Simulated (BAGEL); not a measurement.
# PBr3 (phosphorus tribromide) at PBE0/cc-pVDZ (density fitting with cc-pvqz-jkfit)

Aim: the energy change on altering one bond length of PBr3 (phosphorus tribromide) at PBE0/cc-pVDZ (density fitting with cc-pvqz-jkfit), from 2 runs. 

The results are computed with BAGEL 1.2.2.

2 further runs of the same task are left out: 2 set aside as unsound or not needed. Runs told in other sessions of the task aren't counted.

**Experimental background.**

From NIST CCCBDB, for the gas: dipole moment 0.61 D.

How close the calculation comes is told below.

**1. Starting point**

PBr3 has 4 atoms, charge 0, and is taken as a singlet. SMILES: `BrP(Br)Br`. The shape is that of a PBE0-D4/def2-TZVP optimisation.

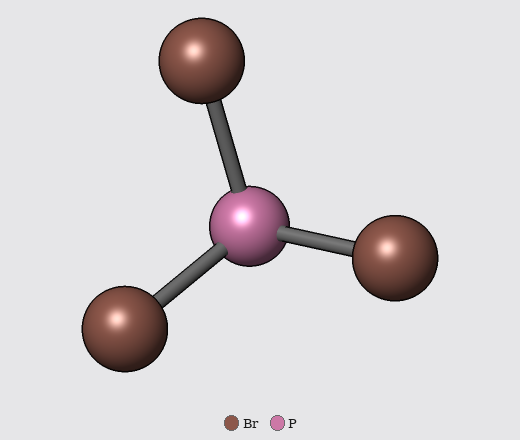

The structure, seen from a chosen angle (bromine brown, phosphorus pink).

**2. A single-point energy at PBE0/cc-pVDZ (density fitting with cc-pvqz-jkfit)**

The input, job.json:

```json
{ "bagel": [

{
  "title": "molecule",
  "basis": "cc-pvdz.json",
  "df_basis": "cc-pvqz-jkfit",
  "angstrom": true,
  "geometry": [
    { "atom": "Br", "xyz": [   -0.187020,    0.461130,    1.938200 ] },
    { "atom": "P", "xyz": [   -0.627950,   -0.405170,   -0.060820 ] },
    { "atom": "Br", "xyz": [    1.282150,   -1.446880,   -0.516700 ] },
    { "atom": "Br", "xyz": [   -0.467180,    1.390910,   -1.360660 ] }
  ]
},
{ "title": "ks", "xc_func": "pbe0" },
{ "title": "print", "file": "orbitals.molden", "orbitals": true }

]}
```

The basis set cc-pVDZ is read from a file made from the Basis Set Exchange's data (not shown).

On the command line:

```
$ BAGEL_NUM_THREADS=1 BAGEL job.json > job.out
```

The program printed:

```text
* using 1 threads per process

  ===============================================================
  ===============================================================

  *** Geometry ***

  { "atom" : "Br", "xyz" : [     -0.353417,      0.871409,      3.662667 ] },
  { "atom" : "P", "xyz" : [     -1.186654,     -0.765660,     -0.114933 ] },
  { "atom" : "Br", "xyz" : [      2.422912,     -2.734207,     -0.976421 ] },
  { "atom" : "Br", "xyz" : [     -0.882842,      2.628439,     -2.571275 ] },

  Number of auxiliary basis functions:      802

  Since a DF basis is specified, we compute 2- and 3-index integrals:
    o Being stored without compression. Storage requirement is 0.063 GB

  Number of basis functions:       99
  Number of electrons      :      120

    * METHOD: MOLECULE                             0.82

  *** Kohn-Sham DFT ***

    * Removing 7040 points whose weight is below 1.00e-10
    * Grid points: 52584

  === Nuclear Repulsion ===
   940.4624680214

       - DIIS with orbital gradients will be used.

  === KS iteration (pbe0 / cc-pvdz.json) ===
      0      -8044.84786513          0.08029131           0.68
      1      -8050.41206580          0.09025098           0.68
      2      -8056.35069383          0.05480707           0.68
      3      -8062.23021315          0.02314220           0.68
      4      -8062.68410276          0.01087267           0.68
      5      -8062.77475815          0.00324054           0.68
      6      -8062.78624881          0.00051470           0.68
      7      -8062.78664017          0.00008122           0.69
      8      -8062.78664816          0.00001052           0.69
      9      -8062.78664833          0.00000167           0.68
     10      -8062.78664833          0.00000078           0.69
     11      -8062.78664833          0.00000014           0.69
     12      -8062.78664833          0.00000003           0.69
     13      -8062.78664833          0.00000002           0.68
     14      -8062.78664833          0.00000000           0.68
    * SCF iteration converged.

    * Permanent dipole moment:
           (    0.138570,     0.089262,     0.013230) a.u.

    * METHOD: KS                                  10.56

    * METHOD: PRINT                                0.03

  ===============================================================
```

Wall time 12 s (1 thread of Arm Neoverse V1, shared host); peak memory 0.45 GiB.

**3. The distorted shape at the same level**

The input, input.json:

```json
{ "bagel" : [

{
  "title" : "molecule",
  "basis" : "cc-pvdz.json",
  "df_basis" : "cc-pvqz-jkfit",
  "angstrom" : true,
  "geometry" : [
    { "atom" : "Br", "xyz" : [   -0.473550,    0.617395,    2.006586 ] },
    { "atom" : "P", "xyz" : [   -0.914480,   -0.248905,    0.007566 ] },
    { "atom" : "Br", "xyz" : [    1.282150,   -1.446880,   -0.516700 ] },
    { "atom" : "Br", "xyz" : [   -0.753710,    1.547175,   -1.292274 ] }
  ]
},
{ "title" : "ks", "xc_func" : "pbe0", "charge" : 0 },
{ "title" : "print", "file" : "orbitals.molden", "orbitals" : true }

]}
```

The basis set cc-pVDZ is read from a file made from the Basis Set Exchange's data (not shown).

On the command line:

```
$ BAGEL_NUM_THREADS=1 BAGEL input.json > input.out
```

The program printed:

```text
* using 1 threads per process

  ===============================================================
  ===============================================================

  *** Geometry ***

  { "atom" : "Br", "xyz" : [     -0.894880,      1.166707,      3.791898 ] },
  { "atom" : "P", "xyz" : [     -1.728117,     -0.470362,      0.014298 ] },
  { "atom" : "Br", "xyz" : [      2.422912,     -2.734207,     -0.976421 ] },
  { "atom" : "Br", "xyz" : [     -1.424305,      2.923737,     -2.442044 ] },

  Number of auxiliary basis functions:      802

  Since a DF basis is specified, we compute 2- and 3-index integrals:
    o Being stored without compression. Storage requirement is 0.063 GB

  Number of basis functions:       99
  Number of electrons      :      120

    * METHOD: MOLECULE                             0.83

  *** Kohn-Sham DFT ***

    * Removing 6736 points whose weight is below 1.00e-10
    * Grid points: 52888

  === Nuclear Repulsion ===
   897.2832781685

       - DIIS with orbital gradients will be used.

  === KS iteration (pbe0 / cc-pvdz.json) ===
      0      -8045.09236173          0.07831461           0.68
      1      -8049.57006873          0.09094215           0.67
      2      -8055.65219329          0.05510413           0.67
      3      -8061.90121858          0.02816833           0.68
      4      -8062.66189469          0.01108432           0.68
      5      -8062.75854907          0.00348124           0.67
      6      -8062.77136142          0.00084059           0.67
      7      -8062.77257887          0.00033461           0.67
      8      -8062.77280554          0.00006010           0.67
      9      -8062.77281148          0.00000826           0.67
     10      -8062.77281155          0.00000365           0.67
     11      -8062.77281157          0.00000087           0.68
     12      -8062.77281157          0.00000056           0.67
     13      -8062.77281157          0.00000029           0.67
     14      -8062.77281157          0.00000011           0.68
     15      -8062.77281157          0.00000004           0.68
     16      -8062.77281157          0.00000001           0.67
    * SCF iteration converged.

    * Permanent dipole moment:
           (    0.656407,    -0.359712,    -0.157322) a.u.

    * METHOD: KS                                  11.77

    * METHOD: PRINT                                0.03

  ===============================================================
```

Run time: 13 s. Hardware: 1 thread of Arm Neoverse V1, shared host; peak memory 0.45 GiB.

**4. What came out**

Level: PBE0/cc-pVDZ (density fitting with cc-pvqz-jkfit).

```
                                                          quantity           value
                                         first shape: total energy  -8062.78665 Eh
                                        first shape: dipole moment          0.42 D
                                          first shape: HOMO energy        -7.87 eV
                                          first shape: LUMO energy        -2.08 eV
                                        first shape: HOMO–LUMO gap         5.79 eV
                                     distorted shape: total energy  -8062.77281 Eh
                                    distorted shape: dipole moment          1.94 D
                                      distorted shape: HOMO energy        -8.04 eV
                                      distorted shape: LUMO energy        -3.35 eV
                                    distorted shape: HOMO–LUMO gap         4.69 eV
energy change with the P2–Br3 bond stretched from 2.223 to 2.556 Å        0.377 eV
```

**Reading.** With the P2–Br3 bond stretched from 2.223 to 2.556 Å the energy rises by 0.38 eV (8.7 kcal/mol). The first shape isn't relaxed at this level, so the change isn't measured from a minimum. The measured dipole moment is 0.61 D (NIST CCCBDB); the computed value is 0.19 D (31 %) too low.
